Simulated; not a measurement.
# B interstitial in MgB₂C₂: how the atoms around it move

A B interstitial in MgB₂C₂, a crystal with space group Pnnm: neutral, in a supercell of 61 atoms whose total spin moment was set to 1 μB. The atoms were relaxed with PBEsol.

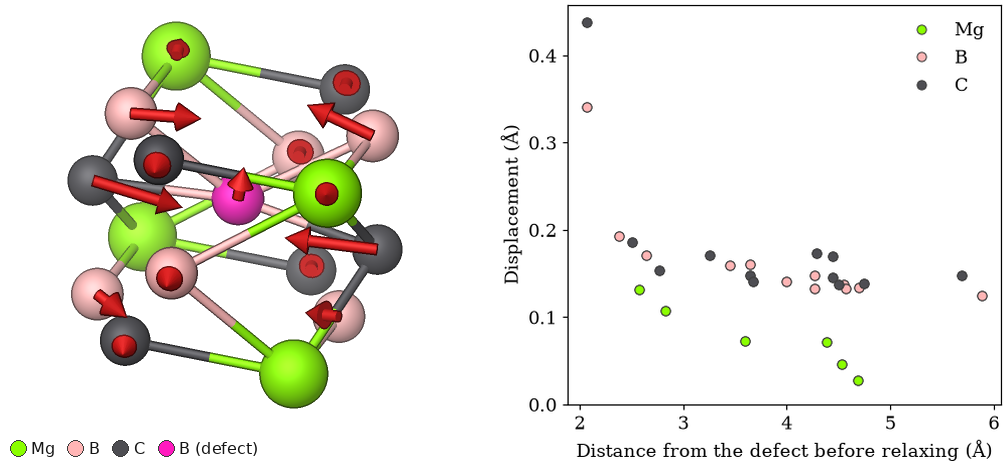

Left: the surroundings of the defect before relaxing, with arrows 3 times as long as the displacements. Right: how far each other atom moves.

The nearest neighbours of the B atom are two B and two C. Their distance from it shrinks from 2.07 to 1.73 Å on average. They don't all do so alike: afterwards they lie between 1.68 and 1.77 Å away. B itself leaves the site's centre by 0.16 Å. The largest displacement of another atom is 0.44 Å; beyond 4.1 Å, half the shortest distance between a defect and its periodic image, no atom moves by more than 0.18 Å.

Measured cost: 57 s on 4 threads of Arm Neoverse V1, shared host (relaxation of atoms, PBEsol, spin-polarised, Mg12B25C24, 61 atoms, k-mesh 1×1×1, cutoff 420 eV).
